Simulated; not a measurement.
# AlS (doublet): correlated methods under varied settings at distance Al1–S2 = 2.262 Å

What do other methods and options give for AlS (doublet) at this geometry, and how long do they take?

Program: an electronic-structure code, Gaussian basis. Level of theory: the settings change from run to run. These are calculated values, not measurements.

28 further runs of the same task are left out: 2 for a known fault of the program, 25 that didn't finish, 1 set aside as unsound or not needed.

## Step 1: What is computed

The geometry derives from a PBE0/def2-TZVP stationary point (not a proven minimum). One bond is set to the value named and the two fragments are kept rigid.

2 atoms, charge 0, spin multiplicity 2.

Atoms are counted from 1 here; the program's logs count them from 0.

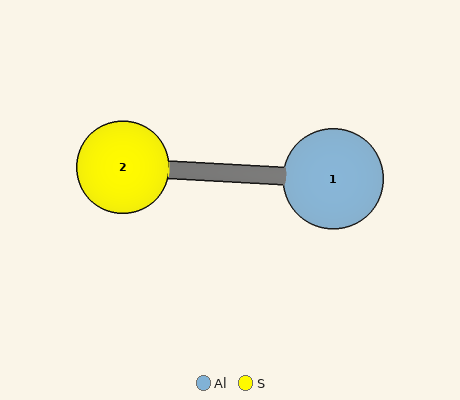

The structure; aluminium light blue, sulfur yellow; atoms are numbered from 1 in the order of the file.

## Step 2: CISD/def2-TZVP

in.yaml

```yaml
crystal:
  periodic: [false, false, false]
  atoms:
    - {symbol: Al, position_ang: [0.000000, 0.000000, 0.000000]}
    - {symbol: S, position_ang: [0.000000, 0.000000, 2.262000]}
basis:
  gaussian: {orbitals: def2-TZVP}
magnetization: {spin_polarized: false, initial_magnetization: 1}
correlation: {active_space: {ras: {orbitals: [4, 1, 59], electrons: 9, max_holes: 2, max_particles: 2}, fixed_orbitals: true}}
output: {forces: true}
```

Run with:

```console
$ dft run in.yaml --threads 1 --pin off --events-out ev --progress --plain --max-ram 2393MiB
```

The log of the run:

```text
Functional definition: HF
  name "HF"
  cite "Fock, Z. Phys. 61, 126 (1930) doi:10.1007/BF01340294"
  parent pbe
  exchange = exact_x
  correlation = 0
447 factors; integrals over basis functions are off by at most 1.3e-3 eV
mean field evaluation 1: about -17397.9841 eV, gradient 2.0e1 eV
mean field evaluation 2: about -17397.9891 eV, gradient 2.0e1 eV
mean field evaluation 4: about -17400.2027 eV, gradient 1.2e0 eV
mean field evaluation 8: about -17400.2136 eV, gradient 2.0e-2 eV
mean field evaluation 16: about -17392.4269 eV, gradient 4.2e0 eV
mean field evaluation 32: about -17396.5387 eV, gradient 3.3e-2 eV
mean field evaluation 64: about -17400.6480 eV, gradient 7.0e-4 eV
mean field evaluation 96: about -17400.6705 eV, gradient 8.5e-3 eV
mean field -17400.64798067 eV, -639.4620187069 hartree, gradient 2.4e-6 eV, S^2 0.750000; 12 other end points of the search recorded, 0 dependent functions left out
reference -17400.64798067 eV, -639.4620187069 hartree; 15, 14 occupied and 59, 60 virtual orbitals, 447 factors
state -17406.29865191 eV, -639.6696770448 hartree
the calculation of the forces begins
Total energy: -17406.29865191 eV, -639.6696770448 hartree
Atom 0 at     0.000000     0.000000     0.000000 Å, force     0.000000    -0.000000    -0.031199 eV/Å
Atom 1 at     0.000000     0.000000     2.262000 Å, force    -0.000000     0.000000     0.031199 eV/Å
Dipole moment:    -0.000000    -0.000000    -0.258121 e Å
```

Wall time 12 s (1 thread of INTEL XEON PLATINUM 8581C at 2.10GHz, shared host); peak memory 0.66 GiB.

From the report: 39,414 determinants.

## Step 3: NEVPT2(1,5)/6-31G

in.yaml

```yaml
crystal:
  periodic: [false, false, false]
  atoms:
    - {symbol: Al, position_ang: [0.000000, 0.000000, 0.000000]}
    - {symbol: S, position_ang: [0.000000, 0.000000, 2.262000]}
basis:
  gaussian: {orbitals: 6-31G}
magnetization: {spin_polarized: false, initial_magnetization: 1}
correlation: {method: sc_nevpt2, electrons: outside_noble_gas, active_space: {window: {electrons: 1, orbitals: 5}, states: [{multiplicity: 2, weights: [1, 1, 0.5, 0.5]}], root: 2}}
scf: {lower_state_search: off}
```

The command is unchanged.

The log of the run (excerpt; [...] marks lines left out):

```text
Functional definition: HF
  name "HF"
  cite "Fock, Z. Phys. 61, 126 (1930) doi:10.1007/BF01340294"
  parent pbe
[...]
497 factors; integrals over basis functions are off by at most 7.3e-8 eV
[...]
mean field -17398.29909527 eV, -639.3756987606 hartree, gradient 3.0e-6 eV, S^2 0.750000; 0 other end points of the search recorded, 0 dependent functions left out
reference -17398.29909527 eV, -639.3756987606 hartree; 15, 14 occupied and 11, 12 virtual orbitals, 497 factors
state -17398.21659331 eV, -639.3726668692 hartree
state -17394.62537886 eV, -639.2406921724 hartree
state -17394.62398711 eV, -639.2406410266 hartree
state -17391.39587039 eV, -639.1220099254 hartree
state -17398.21659331 eV, -639.3726668692 hartree; corrected -17400.53419849 eV, -639.4578372887 hartree
state -17394.62537886 eV, -639.2406921724 hartree; corrected -17396.64551948 eV, -639.3149309710 hartree
state -17394.62398711 eV, -639.2406410266 hartree; corrected -17396.64602411 eV, -639.3149495157 hartree
state -17391.39587039 eV, -639.1220099254 hartree; corrected -17394.29378497 eV, -639.2285063219 hartree
WARN: 1 active orbitals are nearly empty or full. The corrections depend on them more than the energy does, and are more stable in an active space without them
Total energy: -17396.64602411 eV, -639.3149495157 hartree
Checks for a lower state left out: stability, starts, cluster_reference, orbital_swaps, neighbouring_geometries, increment
```

Wall time 0.51 s (1 thread of INTEL XEON PLATINUM 8581C at 2.10GHz, shared host).

From the report: 3 determinants; active occupations (of the averaged states) 0.33, 0.33, 0.17, 0.17, 0.00. The report marks this result as in doubt.

## Step 4: CASSCF(11,7)/STO-3G

in.yaml

```yaml
crystal:
  periodic: [false, false, false]
  atoms:
    - {symbol: Al, position_ang: [0.000000, 0.000000, 0.000000]}
    - {symbol: S, position_ang: [0.000000, 0.000000, 2.262000]}
basis:
  gaussian: {orbitals: STO-3G}
magnetization: {spin_polarized: false, initial_magnetization: 1}
correlation: {active_space: {window: {electrons: 11, orbitals: 7}}}
output: {forces: true}
```

Launched as before.

The log of the run (excerpt; [...] marks lines left out):

```text
Functional definition: HF
  name "HF"
  cite "Fock, Z. Phys. 61, 126 (1930) doi:10.1007/BF01340294"
  parent pbe
[...]
186 factors; integrals over basis functions are off by at most 8.6e-6 eV
[...]
mean field -17201.29930634 eV, -632.1360900485 hartree, gradient 2.4e-6 eV, S^2 0.750000; 8 other end points of the search recorded, 0 dependent functions left out
reference -17201.29930634 eV, -632.1360900485 hartree; 15, 14 occupied and 3, 4 virtual orbitals, 186 factors
state -17201.71966914 eV, -632.1515380967 hartree
the orbitals are reached from a further start. From the first start the search ends at -17201.68475296 eV, -632.1502549504 hartree
[...]
Total energy: -17201.71966914 eV, -632.1515380967 hartree
Atom 0 at     0.000000     0.000000     0.000000 Å, force     0.000000    -0.000000     1.621087 eV/Å
Atom 1 at     0.000000     0.000000     2.262000 Å, force    -0.000000     0.000000    -1.621087 eV/Å
Dipole moment:    -0.000000     0.000000    -0.649518 e Å
```

It took 1.3 s on 1 thread of INTEL XEON PLATINUM 8581C at 2.10GHz, shared host.

From the report: 147 determinants; active occupations 2.00, 2.00, 2.00, 2.00, 1.95, 1.00, 0.05.

## Step 5: NEVPT2(7,5)/6-31G

in.yaml

```yaml
crystal:
  periodic: [false, false, false]
  atoms:
    - {symbol: Al, position_ang: [0.000000, 0.000000, 0.000000]}
    - {symbol: S, position_ang: [0.000000, 0.000000, 2.262000]}
basis:
  gaussian: {orbitals: 6-31G}
magnetization: {spin_polarized: false, initial_magnetization: 1}
correlation: {method: sc_nevpt2, electrons: all, active_space: {window: {electrons: 7, orbitals: 5}}}
output: {forces: true}
```

Same command.

The log of the run (excerpt; [...] marks lines left out):

```text
Functional definition: HF
  name "HF"
  cite "Fock, Z. Phys. 61, 126 (1930) doi:10.1007/BF01340294"
  parent pbe
[...]
278 factors; integrals over basis functions are off by at most 1.1e-4 eV
[...]
mean field -17398.66614095 eV, -639.3891874405 hartree, gradient 2.7e-6 eV, S^2 0.750000; 12 other end points of the search recorded, 0 dependent functions left out
reference -17398.66614095 eV, -639.3891874405 hartree; 15, 14 occupied and 11, 12 virtual orbitals, 278 factors
state -17399.04929061 eV, -639.4032679307 hartree
state -17399.04929061 eV, -639.4032679307 hartree; corrected -17400.42241464 eV, -639.4537293080 hartree
[...]
Total energy: -17400.42241464 eV, -639.4537293080 hartree
Atom 0 at     0.000000     0.000000     0.000000 Å, force    -0.000000     0.000000    -1.408063 eV/Å
Atom 1 at     0.000000     0.000000     2.262000 Å, force     0.000000    -0.000000     1.408063 eV/Å
Dipole moment:    -0.000000    -0.000000    -0.449571 e Å
```

Wall time 2.1 s (1 thread of INTEL XEON PLATINUM 8581C at 2.10GHz, shared host).

From the report: 26 determinants; active occupations 2.00, 2.00, 1.94, 1.00, 0.06.

## Step 6: The runs in one table

 † marks a result that the program doubts.

```tsv
level	correlated	functions	energy (eV)	time
CISD/def2-TZVP	outside noble gas	74	-17406.2987	12 s
NEVPT2(1,5)/6-31G (excited root 2 of an average) †	outside noble gas	26	-17396.6460	0.51 s
CASSCF(11,7)/STO-3G		18	-17201.7197	1.3 s
NEVPT2(7,5)/6-31G	all	26	-17400.4224	2.1 s
```

## Step 7: What came out

```
quantity                                                       value
    runs                                                           4
quickest  NEVPT2(1,5)/6-31G (excited root 2 of an average) †, 0.51 s
 slowest                                        CISD/def2-TZVP, 12 s
```

**Reading.** Total energies in different bases, with other cores or another treatment of relativity can't be set against each other. CISD/def2-TZVP took 23 times as long as NEVPT2(1,5)/6-31G (excited root 2 of an average) †; the jobs differ in more than the method.

Hardware used for the timed runs behind this: one thread of Intel Xeon Platinum 8581C. The machines were shared, and the program was a development build.
